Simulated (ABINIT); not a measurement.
# LiBr (Fm-3m): changed settings of a GW run in ABINIT

A base run on LiBr (Fm-3m), then changed inputs.

Main program and level: ABINIT 10.8.3; PBE and many-body steps on it, plane waves.

**1. The structure**

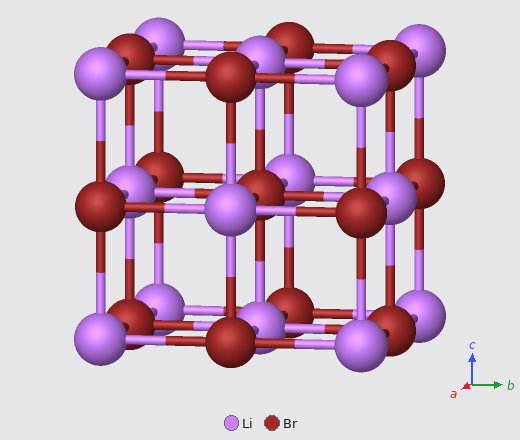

The cell as given, slightly off an axis (lithium purple, bromine red). This picture shows the conventional cell, with its axes. Some periodic images of atoms are drawn too.

The cell and positions come from the Crystallography Open Database and are kept as given unless a step says otherwise.

**2. Screening, 6×6×6 mesh, 161 bands, screening to 217.7 eV**

This step: ABINIT 10.8.3; RPA screening on PBE, plane waves, norm-conserving pseudopotentials.

The RPA dielectric matrix is built and inverted for each q.

Input file run.abi:

```
acell 3*1.0 Angstrom
rprim 
  0.000000000000 2.750650000000 2.750650000000
  2.750650000000 0.000000000000 2.750650000000
  2.750650000000 2.750650000000 0.000000000000
ntypat 2
znucl 3 35
natom 2
typat 1 2
xred 
  0.000000000000 0.000000000000 0.000000000000
  0.500000000000 0.500000000000 0.500000000000
pp_dirpath "pseudos"
pseudos "Li.upf, Br.upf"
ecut 33
ngkpt 6 6 6
nshiftk 1
shiftk 0 0 0
kptopt 1
chksymbreak 0
istwfk *1
occopt 1
irdwfk 1
optdriver 3
nband 161
ecuteps 8
inclvkb 2
awtr 1
symchi 1
indata_prefix "in"
outdata_prefix "out"
tmpdata_prefix "tmp"
```

The run is started by

```console
$ OMP_NUM_THREADS=1 mpirun -n 4 abinit run.abi > log
```

The program printed:

```text
.Version 10.8.3 of ABINIT. v10.8.2 released Aug 2026.

 Symmetries : space group Fm -3 m (#225); Bravais cF (face-center cubic)
[... echo of the input left out ...]
== DATASET  1 ==================================================================
-   mpi_nproc: 4, omp_nthreads: 1 (-1 if OMP is not activated)

--- !DatasetInfo
iteration_state: {dtset: 1, }
dimensions: {natom: 2, nkpt: 16, mband: 161, nsppol: 1, nspinor: 1, nspden: 1, mpw: 2637, }
cutoff_energies: {ecut:  33.0, pawecutdg:  -1.0, }
electrons: {nelect:   1.00000000E+01, charge:   0.00000000E+00, occopt:   1.00000000E+00, tsmear:   1.00000000E-02, }

 SCREENING: Calculation of the susceptibility and dielectric matrices

 Based on a program developped by R.W. Godby, V. Olevano, G. Onida, and L. Reining.
 Incorporated in ABINIT by V. Olevano, G.-M. Rignanese, and M. Torrent.
.Using double precision arithmetic ; gwpc =  8

[... cell and pseudopotentials left out ...]
--------------------------------------------------------------------------------

 ==== K-mesh for the wavefunctions ====
 Number of points in the irreducible wedge :    16
[... list of points left out ...]
 Together with 48 symmetry operations and time-reversal symmetry
 yields   216 points in the full Brillouin Zone.

 ==== Q-mesh for the screening function ====
 Number of points in the irreducible wedge :    16
[... list of points left out ...]
 Together with 48 symmetry operations and time-reversal symmetry
 yields   216 points in the full Brillouin Zone.

 setmesh: FFT mesh size selected  =    30x   30x   30
          total number of points  =        27000

 vcoul_init : cutoff-mode = AUXILIARY_FUNCTION
 q-points for optical limit:   1
     1)      0.000010    0.000020    0.000030

- screening: taking advantage of time-reversal symmetry
- Maximum band index for partially occupied states nbvw = 5
- Remaining bands to be divided among processors   nbcw = 156
- Number of bands treated by each node ~39

 Number of electrons calculated from density =   10.0000; Expected =   10.0000
 average of density, n =  0.035601
 r_s =    1.8857
 omega_plasma =   18.2008 [eV]

 calculating chi0 at frequencies [eV] :
  1    0.000000E+00    0.000000E+00
  2    0.000000E+00    1.820075E+01

--------------------------------------------------------------------------------
  q-point number  1        q = ( 0.000000, 0.000000, 0.000000) [r.l.u.]
--------------------------------------------------------------------------------
[... chi0 elements left out ...]
 For q-point:  0.000010 0.000020 0.000030
  dielectric constant =   3.1701
  dielectric constant without local fields =   3.7699

  Average fulfillment of the sum rule on Im[epsilon] for q-point    1 :     92.38  [%]
[... wings left out ...]
  q-point number  2        q = ( 0.166667, 0.000000, 0.000000) [r.l.u.]
--------------------------------------------------------------------------------
[... chi0 elements left out ...]
  Average fulfillment of the sum rule on Im[epsilon] for q-point    2 :     98.87  [%]

 [... 14 further q-points ...]
```

It took 2.6 min on 4 MPI ranks of Intel Xeon Platinum 8488C (Sapphire Rapids), shared host; peak memory 1.8 GiB; 10 min of CPU time.

Numbers from this step:

```
ε∞ with local fields, on this mesh, along the program's q direction : 3.170
the same without local fields                                       : 3.770
plasma frequency                                                    : 18.20 eV
plane waves in the screening matrix                                 : 307
```

Local fields lower ε∞ by 16 %.

**3. Base**

The self-energy is evaluated for the states that the input lists, and the levels follow from it, in one-shot runs by the linearised quasiparticle equation.

This step: G0W0 on PBE, plane waves, norm-conserving pseudopotentials.

run.abi: that of step 2 with these lines changed.

```diff
@@ -23,8 +23,15 @@
 irdwfk 1
-optdriver 3
+optdriver 4
 nband 161
+gwcalctyp 0
+ecutsigx 33
+symsigma 1
+nkptgw 1
+kptgw 
+  0.0000000000 0.0000000000 0.0000000000
+bdgw 
+  3 9
 ecuteps 8
-inclvkb 2
-awtr 1
-symchi 1
+irdscr 1
+ppmodel 1
 indata_prefix "in"
```

The program printed:

```text
.Version 10.8.3 of ABINIT. v10.8.2 released Aug 2026.

 Symmetries : space group Fm -3 m (#225); Bravais cF (face-center cubic)
[... echo of the input left out ...]
== DATASET  1 ==================================================================
-   mpi_nproc: 4, omp_nthreads: 1 (-1 if OMP is not activated)

--- !DatasetInfo
iteration_state: {dtset: 1, }
dimensions: {natom: 2, nkpt: 16, mband: 161, nsppol: 1, nspinor: 1, nspden: 1, mpw: 2637, }
cutoff_energies: {ecut:  33.0, pawecutdg:  -1.0, }
electrons: {nelect:   1.00000000E+01, charge:   0.00000000E+00, occopt:   1.00000000E+00, tsmear:   1.00000000E-02, }

 SIGMA: Calculation of the GW corrections

 Based on a program developped by R.W. Godby, V. Olevano, G. Onida, and L. Reining.
 Incorporated in ABINIT by V. Olevano, G.-M. Rignanese, and M. Torrent.
.Using double precision arithmetic ; gwpc =  8

[... cell and pseudopotentials left out ...]
--------------------------------------------------------------------------------

 ==== K-mesh for the wavefunctions ====
 Number of points in the irreducible wedge :    16
[... list of points left out ...]
 Together with 48 symmetry operations and time-reversal symmetry
 yields   216 points in the full Brillouin Zone.

 ==== Q-mesh for screening function ====
 Number of points in the irreducible wedge :    16
[... list of points left out ...]
 Together with 48 symmetry operations and time-reversal symmetry
 yields   216 points in the full Brillouin Zone.

 vcoul_init : cutoff-mode = AUXILIARY_FUNCTION
 q-points for optical limit:   1
     1)      0.000010    0.000020    0.000030
 setmesh: FFT mesh size selected  =    40x   40x   40
          total number of points  =        64000

 Number of electrons calculated from density =   10.0000; Expected =   10.0000
 average of density, n =  0.035601
 r_s =    1.8857
 omega_plasma =   18.2008 [eV]

 === KS Band Gaps ===
  >>>> For spin  1
   Minimum direct gap =   4.9381 [eV], located at k-point      :   0.0000  0.0000  0.0000
   Fundamental gap    =   4.9381 [eV], Top of valence bands at :   0.0000  0.0000  0.0000
                                       Bottom of conduction at :   0.0000  0.0000  0.0000
 SIGMA fundamental parameters:
 PLASMON POLE MODEL  1
 number of plane-waves for SigmaX                 2637
 number of plane-waves for SigmaC and W            307
 number of plane-waves for wavefunctions          2637
 number of bands                                   161
 number of independent spin polarizations            1
 number of spinorial components                      1
 number of k-points in IBZ                          16
 number of q-points in IBZ                          16
 number of symmetry operations                      48
 number of k-points in BZ                          216
 number of q-points in BZ                          216
 number of frequencies for dSigma/dE                 9
 frequency step for dSigma/dE [eV]                0.25
 number of omega for Sigma on real axis              0
 max omega for Sigma on real axis  [eV]           0.00
 zcut for avoiding poles [eV]                     0.10

 EPSILON^-1 parameters (SCR file):
 dimension of the eps^-1 matrix on file            307
 dimension of the eps^-1 matrix used               307
 number of plane-waves for wavefunctions          2637
 number of bands                                   161
 number of q-points in IBZ                          16
 number of frequencies                               2
 number of real frequencies                          1
 number of imag frequencies                          1

 matrix elements of self-energy operator (all in [eV])

 Perturbative Calculation

--- !SelfEnergy_ee
iteration_state: {dtset: 1, }
kpoint     : [   0.000,    0.000,    0.000, ]
spin       : 1
KS_gap     :    4.938
QP_gap     :    7.105
Delta_QP_KS:    2.167
data: !SigmaeeData |
     Band     E0 <VxcDFT>   SigX SigC(E0)      Z dSigC/dE  Sig(E)    E-E0       E
        3   0.621 -13.197 -16.770   1.637   0.805  -0.243 -14.755  -1.558  -0.937
        4   0.621 -13.197 -16.770   1.637   0.805  -0.243 -14.755  -1.558  -0.937
        5   0.621 -13.197 -16.770   1.637   0.805  -0.243 -14.755  -1.558  -0.937
        6   5.559  -8.505  -4.368  -3.412   0.841  -0.190  -7.895   0.609   6.169
        7  11.140  -8.415  -3.746  -3.733   0.833  -0.201  -7.635   0.779  11.919
        8  11.140  -8.415  -3.746  -3.733   0.833  -0.201  -7.635   0.779  11.919
        9  11.140  -8.415  -3.746  -3.733   0.833  -0.201  -7.635   0.779  11.919

== END DATASET(S) ==============================================================
================================================================================

 -outvars: echo values of variables after computation  --------
           etotal      0.0000000000E+00
            nband         161
             nkpt          16
          spgroup         225
 [... the other variables as echoed above ...]

 Calculation completed.
```

Elapsed: 25 s, on 4 MPI ranks; peak memory 1.9 GiB.

This step gave:

* G0W0 gap on the points computed: 7.106 eV
* starting gap on the mesh: 4.938 eV
* k of the valence top: 0, 0, 0
* k of the conduction bottom: 0, 0, 0
* Z at the valence top: 0.805
* Z at the conduction bottom: 0.841
* least direct G0W0 gap on the computed points: 7.106 eV

The gap on the mesh goes from 4.94 eV to 7.11 eV, a correction of +2.17 eV.

**4. Exchange cutoff**

run.abi: that of step 3 with these lines changed.

```diff
@@ -26,3 +26,3 @@
 gwcalctyp 0
-ecutsigx 33
+ecutsigx 5
 symsigma 1
```

The program printed:

```text
.Version 10.8.3 of ABINIT. v10.8.2 released Aug 2026.

 Symmetries : space group Fm -3 m (#225); Bravais cF (face-center cubic)
[... echo of the input left out ...]
== DATASET  1 ==================================================================
-   mpi_nproc: 4, omp_nthreads: 1 (-1 if OMP is not activated)

--- !DatasetInfo
iteration_state: {dtset: 1, }
dimensions: {natom: 2, nkpt: 16, mband: 161, nsppol: 1, nspinor: 1, nspden: 1, mpw: 2637, }
cutoff_energies: {ecut:  33.0, pawecutdg:  -1.0, }
electrons: {nelect:   1.00000000E+01, charge:   0.00000000E+00, occopt:   1.00000000E+00, tsmear:   1.00000000E-02, }

 SIGMA: Calculation of the GW corrections

 Based on a program developped by R.W. Godby, V. Olevano, G. Onida, and L. Reining.
 Incorporated in ABINIT by V. Olevano, G.-M. Rignanese, and M. Torrent.
.Using double precision arithmetic ; gwpc =  8

[... cell and pseudopotentials left out ...]
--------------------------------------------------------------------------------

 ==== K-mesh for the wavefunctions ====
 Number of points in the irreducible wedge :    16
[... list of points left out ...]
 Together with 48 symmetry operations and time-reversal symmetry
 yields   216 points in the full Brillouin Zone.

 ==== Q-mesh for screening function ====
 Number of points in the irreducible wedge :    16
[... list of points left out ...]
 Together with 48 symmetry operations and time-reversal symmetry
 yields   216 points in the full Brillouin Zone.

 vcoul_init : cutoff-mode = AUXILIARY_FUNCTION
 q-points for optical limit:   1
     1)      0.000010    0.000020    0.000030
 setmesh: FFT mesh size selected  =    27x   27x   27
          total number of points  =        19683

 Number of electrons calculated from density =   10.0000; Expected =   10.0000
[...]
number of q-points in BZ                          216
 number of frequencies for dSigma/dE                 9
 frequency step for dSigma/dE [eV]                0.25
 number of omega for Sigma on real axis              0
 max omega for Sigma on real axis  [eV]           0.00
 zcut for avoiding poles [eV]                     0.10

 EPSILON^-1 parameters (SCR file):
 dimension of the eps^-1 matrix on file            307
 dimension of the eps^-1 matrix used               169
 number of plane-waves for wavefunctions          2637
 number of bands                                   161
 number of q-points in IBZ                          16
 number of frequencies                               2
 number of real frequencies                          1
 number of imag frequencies                          1

 matrix elements of self-energy operator (all in [eV])

 Perturbative Calculation

--- !SelfEnergy_ee
iteration_state: {dtset: 1, }
kpoint     : [   0.000,    0.000,    0.000, ]
spin       : 1
KS_gap     :    4.938
QP_gap     :    7.211
Delta_QP_KS:    2.273
data: !SigmaeeData |
     Band     E0 <VxcDFT>   SigX SigC(E0)      Z dSigC/dE  Sig(E)    E-E0       E
        3   0.621 -13.197 -16.737   1.691   0.805  -0.242 -14.686  -1.490  -0.868
        4   0.621 -13.197 -16.737   1.691   0.805  -0.242 -14.686  -1.490  -0.868
        5   0.621 -13.197 -16.737   1.691   0.805  -0.242 -14.686  -1.490  -0.868
        6   5.559  -8.505  -4.174  -3.399   0.841  -0.189  -7.721   0.783   6.343
        7  11.140  -8.415  -3.734  -3.732   0.833  -0.200  -7.624   0.790  11.930
        8  11.140  -8.415  -3.734  -3.732   0.833  -0.200  -7.624   0.790  11.930
        9  11.140  -8.415  -3.734  -3.732   0.833  -0.200  -7.624   0.790  11.930

== END DATASET(S) ==============================================================
================================================================================

 -outvars: echo values of variables after computation  --------
           etotal      0.0000000000E+00
            nband         161
             nkpt          16
          spgroup         225
 [... the other variables as echoed above ...]

 Calculation completed.
```

Run time: 8.4 s. Hardware: 4 MPI ranks; peak memory 1.1 GiB.

This step gave:

| Quantity | Value |
| --- | --- |
| G0W0 gap on the points computed | 7.211 eV |
| starting gap on the mesh | 4.938 eV |
| k of the valence top | 0, 0, 0 |
| k of the conduction bottom | 0, 0, 0 |
| Z at the valence top | 0.805 |
| Z at the conduction bottom | 0.841 |
| least direct G0W0 gap on the computed points | 7.211 eV |

**5. Smaller part of the screening matrix**

run.abi: that of step 4 with these lines changed.

```diff
@@ -26,3 +26,3 @@
 gwcalctyp 0
-ecutsigx 5
+ecutsigx 33
 symsigma 1
@@ -33,3 +33,3 @@
   3 9
-ecuteps 8
+ecuteps 2
 irdscr 1
```

The program printed:

```text
.Version 10.8.3 of ABINIT. v10.8.2 released Aug 2026.

 Symmetries : space group Fm -3 m (#225); Bravais cF (face-center cubic)
[... echo of the input left out ...]
== DATASET  1 ==================================================================
-   mpi_nproc: 4, omp_nthreads: 1 (-1 if OMP is not activated)

--- !DatasetInfo
iteration_state: {dtset: 1, }
dimensions: {natom: 2, nkpt: 16, mband: 161, nsppol: 1, nspinor: 1, nspden: 1, mpw: 2637, }
cutoff_energies: {ecut:  33.0, pawecutdg:  -1.0, }
electrons: {nelect:   1.00000000E+01, charge:   0.00000000E+00, occopt:   1.00000000E+00, tsmear:   1.00000000E-02, }

 SIGMA: Calculation of the GW corrections

 Based on a program developped by R.W. Godby, V. Olevano, G. Onida, and L. Reining.
 Incorporated in ABINIT by V. Olevano, G.-M. Rignanese, and M. Torrent.
.Using double precision arithmetic ; gwpc =  8

[... cell and pseudopotentials left out ...]
--------------------------------------------------------------------------------

 ==== K-mesh for the wavefunctions ====
 Number of points in the irreducible wedge :    16
[... list of points left out ...]
 Together with 48 symmetry operations and time-reversal symmetry
 yields   216 points in the full Brillouin Zone.

 ==== Q-mesh for screening function ====
 Number of points in the irreducible wedge :    16
[... list of points left out ...]
 Together with 48 symmetry operations and time-reversal symmetry
 yields   216 points in the full Brillouin Zone.

 vcoul_init : cutoff-mode = AUXILIARY_FUNCTION
 q-points for optical limit:   1
     1)      0.000010    0.000020    0.000030
 setmesh: FFT mesh size selected  =    40x   40x   40
          total number of points  =        64000

 Number of electrons calculated from density =   10.0000; Expected =   10.0000
[...]
number of q-points in BZ                          216
 number of frequencies for dSigma/dE                 9
 frequency step for dSigma/dE [eV]                0.25
 number of omega for Sigma on real axis              0
 max omega for Sigma on real axis  [eV]           0.00
 zcut for avoiding poles [eV]                     0.10

 EPSILON^-1 parameters (SCR file):
 dimension of the eps^-1 matrix on file            307
 dimension of the eps^-1 matrix used                27
 number of plane-waves for wavefunctions          2637
 number of bands                                   161
 number of q-points in IBZ                          16
 number of frequencies                               2
 number of real frequencies                          1
 number of imag frequencies                          1

 matrix elements of self-energy operator (all in [eV])

 Perturbative Calculation

--- !SelfEnergy_ee
iteration_state: {dtset: 1, }
kpoint     : [   0.000,    0.000,    0.000, ]
spin       : 1
KS_gap     :    4.938
QP_gap     :    6.756
Delta_QP_KS:    1.818
data: !SigmaeeData |
     Band     E0 <VxcDFT>   SigX SigC(E0)      Z dSigC/dE  Sig(E)    E-E0       E
        3   0.621 -13.197 -16.770   2.156   0.820  -0.219 -14.360  -1.163  -0.542
        4   0.621 -13.197 -16.770   2.156   0.820  -0.219 -14.360  -1.163  -0.542
        5   0.621 -13.197 -16.770   2.156   0.820  -0.219 -14.360  -1.163  -0.542
        6   5.559  -8.505  -4.368  -3.361   0.844  -0.184  -7.849   0.655   6.214
        7  11.140  -8.415  -3.746  -3.551   0.837  -0.195  -7.478   0.936  12.076
        8  11.140  -8.415  -3.746  -3.551   0.837  -0.195  -7.478   0.936  12.076
        9  11.140  -8.415  -3.746  -3.551   0.837  -0.195  -7.478   0.936  12.076

== END DATASET(S) ==============================================================
================================================================================

 -outvars: echo values of variables after computation  --------
           etotal      0.0000000000E+00
            nband         161
             nkpt          16
          spgroup         225
 [... the other variables as echoed above ...]

 Calculation completed.
```

Run time: 4.3 s. Hardware: 4 MPI ranks; peak memory 0.56 GiB.

Numbers from this step:

| Property | Result |
| --- | --- |
| G0W0 gap on the points computed | 6.756 eV |
| starting gap on the mesh | 4.938 eV |
| k of the valence top | 0, 0, 0 |
| k of the conduction bottom | 0, 0, 0 |
| Z at the valence top | 0.82 |
| Z at the conduction bottom | 0.844 |
| least direct G0W0 gap on the computed points | 6.756 eV |

[end of part 1 of 2]

[Paths, hosts, dates, memory and timing lines, banners, echoed tables and standing remarks are left out of the program output.]

[Logs are printed without paths, hosts, clocks, repeated set-up lines and the standing remarks that a program may print on its own settings, such as how far it seeks lower states.]

[Runs of the session that timed out or met a known fault of the program may be left out.]

[Hosts, paths, dates, database ids (printed as entryN), source tags and the programs' standing remarks are cut or masked in the printed files.]

[G0W0 gaps are taken among the corrected bands and points alone; a level outside them can change the order at an edge.]

[Where the unnamed code stands beside ABINIT at settings called matched, ABINIT's density can come from a denser mesh and the files from another edition; pairs whose starting gaps differed by over 0.03 eV were left out, so agreement reads better than it is.]
